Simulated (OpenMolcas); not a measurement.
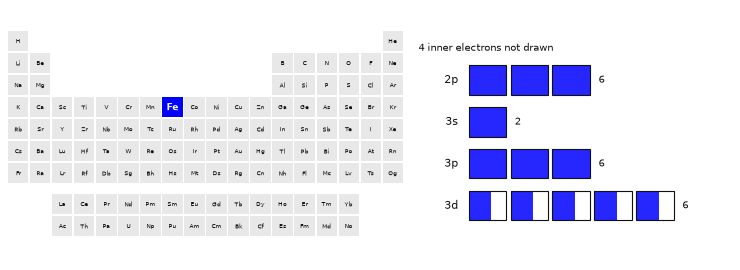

Figure 1. Left, the place of iron in the periodic table; right, the outer shells of the leading configuration of the lowest level: a box for each of the 2l + 1 orbitals, shaded by the share of the shell that is filled, with the electron count at the right.

## Multiconfigurational calculation: Fe²⁺ (part 1 of 2)

- system: Fe²⁺, among 6 point charges of −1.76 e at 1.89 Å, trigonal prism (D3h), axial distortion 1.02, whose field is part of the energies.
- method: state-averaged CASSCF, active space 6 electrons in the shell 3d, basis ANO-RCC-VDZP, DKH2 scalar Hamiltonian, spin-orbit coupling by RASSI with atomic mean-field integrals (OpenMolcas)

Input file:
```
&GATEWAY
Coord
1

Fe 0.0 0.0 0.0
Basis=ANO-RCC-VDZP
Group=NoSym
NoMove
AngMom=0.0 0.0 0.0
AMFI
XField
6 Angstrom 0
1.449561 0.000000 1.212795 -1.760000
-0.724781 1.255357 1.212795 -1.760000
-0.724781 -1.255357 1.212795 -1.760000
1.449561 0.000000 -1.212795 -1.760000
-0.724781 1.255357 -1.212795 -1.760000
-0.724781 -1.255357 -1.212795 -1.760000
&SEWARD
&RASSCF
FileOrb=start.orb
Symmetry=1
Spin=5
nActEl=6 0 0
Inactive=9
Ras2=5
CIRoot=5 5 1
SDav=5
CIMx=300
Iter=120 100
PrWF=0.3
OrbListing=Nothing
MaxOrb=0
SupSym
1
10 10 11 12 13 14 23 24 25 26 27
>>> COPY $Project.JobIph JOB001
&RASSCF
FileOrb=start.orb
Symmetry=1
Spin=3
nActEl=6 0 0
Inactive=9
Ras2=5
CIRoot=45 45 1
SDav=45
CIMx=300
Iter=120 100
PrWF=0.3
OrbListing=Nothing
MaxOrb=0
SupSym
1
10 10 11 12 13 14 23 24 25 26 27
>>> COPY $Project.JobIph JOB002
&RASSCF
FileOrb=start.orb
Symmetry=1
Spin=1
nActEl=6 0 0
Inactive=9
Ras2=5
CIRoot=50 50 1
SDav=50
CIMx=300
Iter=120 100
PrWF=0.3
OrbListing=Nothing
MaxOrb=0
SupSym
1
10 10 11 12 13 14 23 24 25 26 27
>>> COPY $Project.JobIph JOB003
&RASSI
NrOfJobIphs=3 5 45 50
1 2 3 4 5
1 2 3 4 5 6 7 8 9 10 11 12 13 14 15 16 17 18 19 20 21 22 23 24 25 26 27
28 29 30 31 32 33 34 35 36 37 38 39 40 41 42 43 44 45
1 2 3 4 5 6 7 8 9 10 11 12 13 14 15 16 17 18 19 20 21 22 23 24 25 26 27
28 29 30 31 32 33 34 35 36 37 38 39 40 41 42 43 44 45 46 47 48 49 50
IphNames
JOB001
JOB002
JOB003
EJob
SpinOrbit
DIPRint=1.0
SOCoupling=1000.0
Subsets=2
Property=9
'ANGMOM' 1 'ANGMOM' 2 'ANGMOM' 3 'MLTPL  1' 1 'MLTPL  1' 2 'MLTPL  1' 3
'AMFI' 1 'AMFI' 2 'AMFI' 3
SOProperty=3
'ANGMOM' 1 'ANGMOM' 2 'ANGMOM' 3
```

The file start.orb holds starting orbitals from an earlier step. A driver script formed the levels outside the program, from RASSI's spin-orbit matrix and the active-space energies, averaged over the components of each term or state.

Command:
```bash
OMP_NUM_THREADS=1 MOLCAS_MEM=1689 MOLCAS_PROJECT=a pymolcas a.inp > a.log  # once for each step of the input, in one work folder
```

The program's output (extracts):
```
--- SEWARD ---
Basis set label: FE.ANO-RCC...5S4P2D1F.

      Electronic valence basis set:
      ------------------
      Associated Effective Charge  26.000000 au
      Associated Actual Charge     26.000000 au
      Nuclear Model: Point charge

      Shell  nPrim  nBasis  Cartesian Spherical Contaminant
         s      21       5        X
         p      15       4        X
         d      10       2                 X
         f       6       1                 X
                  Relativistic Douglas-Kroll-Hess integrals:
                    - DKH order of Hamiltonian: 2
                    - DKH order of Properties : 0
                  Atomic mean-field integrals
--- RASSCF ---
Wave function specifications:
      -----------------------------

      Number of closed shell electrons          18
      Number of electrons in active shells       6
      Max number of holes in RAS1 space          0
      Max nr of electrons in RAS3 space          0
      Number of inactive orbitals                9
      Number of active orbitals                  5
      Number of secondary orbitals              20
      Spin quantum number                      2.0
      State symmetry                             1
Orbital specifications:
      -----------------------

      Symmetry species                           1
                                                 a
      Frozen orbitals                            0
      Inactive orbitals                          9
      Active orbitals                            5
      RAS1 orbitals                              0
      RAS2 orbitals                              5
      RAS3 orbitals                              0
      Secondary orbitals                        20
      Deleted orbitals                           0
      Number of basis functions                 34
      Number of CSFs                             5
      Number of root(s) required                 5
      Iter CI   SX   CI       RASSCF       Energy    max ROT     max BLB   max BLB  Level Ln srch  Step   QN
          iter iter root      energy       change     param      element    value   shift minimum  type update
 Nr of preliminary CI iterations:   1
      Total energies have been shifted. Add                -1000.00 au
        1   1    6    0  -276.40419033    0.00E+00  -9.90E-02   13  26 1  1.67E-01*  0.00   0.00    SX    NO
        2   1    7    0  -276.41833873   -1.41E-02*  7.44E-02    8  21 1  1.72E-01*  0.00   0.00    SX    NO
        3   1    6    0  -276.41955840   -1.22E-03* -6.67E-02    9  22 1 -1.49E-01*  0.00   0.00    SX    NO
        4   1    6    0  -276.42446769   -4.91E-03* -6.27E-02    8  21 1  1.38E-01*  0.00   0.00    SX    NO
        5   1    6    0  -276.42493876   -4.71E-04* -2.72E-02    8  21 1 -1.30E-01*  0.00   0.51    LS   YES
        6   1    5    0  -276.44129158   -1.64E-02*  4.40E-03    9  22 1 -1.24E-02*  0.00   1.14    QN   YES
        7   1    5    0  -276.44153209   -2.41E-04* -2.74E-04    8  21 1  1.30E-03*  0.00   0.94    QN   YES
        8   1    4    0  -276.44153334   -1.25E-06* -1.27E-05    8  21 1  6.47E-05   0.00   1.01    QN   YES
        9   1    3    0  -276.44153334   -3.16E-09  -2.71E-06    8  21 1  8.65E-06   0.00   1.18    QN   YES
      Convergence after  9 iterations
       10   1    3    0  -276.44153334   -7.94E-11  -2.71E-06   12  25 1 -1.17E-07   0.00   1.18    QN   YES
      Natural orbitals and occupation numbers for root  1
      sym 1:   2.000000   1.000000   1.000000   1.000000   1.000000
      Natural orbitals and occupation numbers for root  2
      sym 1:   2.000000   1.000000   1.000000   1.000000   1.000000
      Natural orbitals and occupation numbers for root  3
      sym 1:   1.000000   1.000000   2.000000   1.000000   1.000000
::    RASSCF root number  1 Total energy:  -1276.45727857
::    RASSCF root number  2 Total energy:  -1276.45727856
::    RASSCF root number  3 Total energy:  -1276.44341014
::    RASSCF root number  4 Total energy:  -1276.42484974
::    RASSCF root number  5 Total energy:  -1276.42484969
--- RASSCF ---
Wave function specifications:
      -----------------------------

      Number of closed shell electrons          18
      Number of electrons in active shells       6
      Max number of holes in RAS1 space          0
      Max nr of electrons in RAS3 space          0
      Number of inactive orbitals                9
      Number of active orbitals                  5
      Number of secondary orbitals              20
      Spin quantum number                      1.0
      State symmetry                             1
Orbital specifications:
      -----------------------

      Symmetry species                           1
                                                 a
      Frozen orbitals                            0
      Inactive orbitals                          9
      Active orbitals                            5
      RAS1 orbitals                              0
      RAS2 orbitals                              5
      RAS3 orbitals                              0
      Secondary orbitals                        20
      Deleted orbitals                           0
      Number of basis functions                 34
      Number of CSFs                            45
      Number of root(s) required                45
      Iter CI   SX   CI       RASSCF       Energy    max ROT     max BLB   max BLB  Level Ln srch  Step   QN
          iter iter root      energy       change     param      element    value   shift minimum  type update
 Nr of preliminary CI iterations:   1
      Total energies have been shifted. Add                -1000.00 au
        1   1    4    0  -276.28745656    0.00E+00  -1.32E-02   13  26 1 -2.03E-02*  0.00   0.00    SX    NO
        2   1    6    0  -276.28778927   -3.33E-04*  9.54E-03    7  21 1 -2.65E-02*  0.00   0.00    SX    NO
        3   1    6    0  -276.28782237   -3.31E-05* -9.80E-03    7  21 1  2.19E-02*  0.00   0.00    SX    NO
        4   1    6    0  -276.28783152   -9.15E-06* -9.56E-03    7  21 1 -2.22E-02*  0.00   0.00    SX    NO
        5   1    6    0  -276.28785447   -2.30E-05*  4.62E-03    7  21 1  2.17E-02*  0.00   0.51    LS   YES
        6   1    4    0  -276.28830687   -4.52E-04*  1.03E-04    9  22 1  5.01E-04*  0.00   1.02    QN   YES
        7   1    3    0  -276.28830709   -2.23E-07*  1.27E-06    9  22 1  4.88E-06   0.00   1.01    QN   YES
        8   1    2    0  -276.28830709   -1.77E-11   8.51E-08    6  15 1  1.86E-07   0.00   1.02    QN   YES
      Convergence after  8 iterations
        9   1    2    0  -276.28830709    1.59E-12   8.51E-08   12  25 1  2.33E-08   0.00   1.02    QN   YES
      Natural orbitals and occupation numbers for root  1
      sym 1:   1.428983   0.637178   1.867679   0.637189   1.428971
      Natural orbitals and occupation numbers for root  2
      sym 1:   1.428981   0.637180   1.867679   0.637187   1.428973
      Natural orbitals and occupation numbers for root  3
      sym 1:   1.837970   0.513770   1.541199   0.715602   1.391459
::    RASSCF root number  1 Total energy:  -1276.35996059
::    RASSCF root number  2 Total energy:  -1276.35996059
::    RASSCF root number  3 Total energy:  -1276.35800742
::    RASSCF root number  4 Total energy:  -1276.35800742
::    RASSCF root number  5 Total energy:  -1276.35093910
::    RASSCF root number  6 Total energy:  -1276.35093910
::    RASSCF root number  7 Total energy:  -1276.34953631
::    RASSCF root number  8 Total energy:  -1276.34953631
::    RASSCF root number  9 Total energy:  -1276.34839134
::    RASSCF root number 10 Total energy:  -1276.33611244
::    RASSCF root number 11 Total energy:  -1276.33435063
::    RASSCF root number 12 Total energy:  -1276.33435063
::    RASSCF root number 13 Total energy:  -1276.32994079
::    RASSCF root number 14 Total energy:  -1276.32994077
::    RASSCF root number 15 Total energy:  -1276.32721293
::    RASSCF root number 16 Total energy:  -1276.32721293
::    RASSCF root number 17 Total energy:  -1276.32344391
::    RASSCF root number 18 Total energy:  -1276.32344391
::    RASSCF root number 19 Total energy:  -1276.32297838
::    RASSCF root number 20 Total energy:  -1276.32297838
::    RASSCF root number 21 Total energy:  -1276.32260323
::    RASSCF root number 22 Total energy:  -1276.32125413
::    RASSCF root number 23 Total energy:  -1276.32125412
::    RASSCF root number 24 Total energy:  -1276.31403918
::    RASSCF root number 25 Total energy:  -1276.31403918
::    RASSCF root number 26 Total energy:  -1276.31204301
::    RASSCF root number 27 Total energy:  -1276.31204299
::    RASSCF root number 28 Total energy:  -1276.30758391
::    RASSCF root number 29 Total energy:  -1276.30346973
::    RASSCF root number 30 Total energy:  -1276.30346973
--- RASSCF ---
Wave function specifications:
      -----------------------------

      Number of closed shell electrons          18
      Number of electrons in active shells       6
      Max number of holes in RAS1 space          0
      Max nr of electrons in RAS3 space          0
      Number of inactive orbitals                9
      Number of active orbitals                  5
      Number of secondary orbitals              20
      Spin quantum number                      0.0
      State symmetry                             1
Orbital specifications:
      -----------------------

      Symmetry species                           1
                                                 a
      Frozen orbitals                            0
      Inactive orbitals                          9
      Active orbitals                            5
      RAS1 orbitals                              0
      RAS2 orbitals                              5
      RAS3 orbitals                              0
      Secondary orbitals                        20
      Deleted orbitals                           0
      Number of basis functions                 34
      Number of CSFs                            50
      Number of root(s) required                50
      Iter CI   SX   CI       RASSCF       Energy    max ROT     max BLB   max BLB  Level Ln srch  Step   QN
          iter iter root      energy       change     param      element    value   shift minimum  type update
 Nr of preliminary CI iterations:   1
      Total energies have been shifted. Add                -1000.00 au
        1   1    4    0  -276.21211693    0.00E+00   6.15E-03   12  25 1 -8.68E-03*  0.00   0.00    SX    NO
        2   1    5    0  -276.21219847   -8.15E-05*  4.80E-03    7  21 1 -1.31E-02*  0.00   0.00    SX    NO
        3   1    5    0  -276.21220450   -6.03E-06* -4.95E-03    8  20 1  1.10E-02*  0.00   0.00    SX    NO
        4   1    5    0  -276.21220662   -2.11E-06* -4.86E-03    8  20 1 -1.12E-02*  0.00   0.00    SX    NO
        5   1    5    0  -276.21221037   -3.76E-06*  2.38E-03    8  20 1  1.10E-02*  0.00   0.50    LS   YES
        6   1    4    0  -276.21232663   -1.16E-04* -2.81E-05    9  22 1  1.16E-04*  0.00   1.01    QN   YES
        7   1    3    0  -276.21232664   -1.51E-08* -4.07E-07    7  18 1  1.72E-06   0.00   1.01    QN   YES
        8   1    2    0  -276.21232664   -4.77E-12   6.05E-08    7  21 1 -3.79E-07   0.00   1.23    QN   YES
      Convergence after  8 iterations
        9   1    2    0  -276.21232664    3.18E-12   6.05E-08    8  20 1  9.29E-09   0.00   1.23    QN   YES
      Natural orbitals and occupation numbers for root  1
      sym 1:   1.647574   0.439505   1.825841   0.439505   1.647574
      Natural orbitals and occupation numbers for root  2
      sym 1:   1.156165   0.863027   1.540762   0.540791   1.899256
      Natural orbitals and occupation numbers for root  3
      sym 1:   1.899255   0.540786   1.540767   0.863032   1.156160
::    RASSCF root number  1 Total energy:  -1276.31808976
::    RASSCF root number  2 Total energy:  -1276.31212101
::    RASSCF root number  3 Total energy:  -1276.31212101
::    RASSCF root number  4 Total energy:  -1276.30931255
::    RASSCF root number  5 Total energy:  -1276.30931255
::    RASSCF root number  6 Total energy:  -1276.30223212
::    RASSCF root number  7 Total energy:  -1276.30223211
::    RASSCF root number  8 Total energy:  -1276.29771584
::    RASSCF root number  9 Total energy:  -1276.29771584
::    RASSCF root number 10 Total energy:  -1276.29216884
::    RASSCF root number 11 Total energy:  -1276.29216884
::    RASSCF root number 12 Total energy:  -1276.28939431
::    RASSCF root number 13 Total energy:  -1276.28939431
::    RASSCF root number 14 Total energy:  -1276.28412685
::    RASSCF root number 15 Total energy:  -1276.27987233
::    RASSCF root number 16 Total energy:  -1276.27987233
::    RASSCF root number 17 Total energy:  -1276.27750589
::    RASSCF root number 18 Total energy:  -1276.27750589
::    RASSCF root number 19 Total energy:  -1276.27662468
::    RASSCF root number 20 Total energy:  -1276.27662467
::    RASSCF root number 21 Total energy:  -1276.26247630
::    RASSCF root number 22 Total energy:  -1276.26247630
::    RASSCF root number 23 Total energy:  -1276.26067196
::    RASSCF root number 24 Total energy:  -1276.24640632
::    RASSCF root number 25 Total energy:  -1276.24640632
::    RASSCF root number 26 Total energy:  -1276.24628696
::    RASSCF root number 27 Total energy:  -1276.23979757
::    RASSCF root number 28 Total energy:  -1276.23979756
::    RASSCF root number 29 Total energy:  -1276.22781534
::    RASSCF root number 30 Total energy:  -1276.22511922
```

(Continued in part 2.) Outcome of the run: converged.

Timing: the OpenMolcas run behind this took 23 s (wall time) on one thread of Arm Neoverse V1. The host was shared with other jobs, which can slow a run.
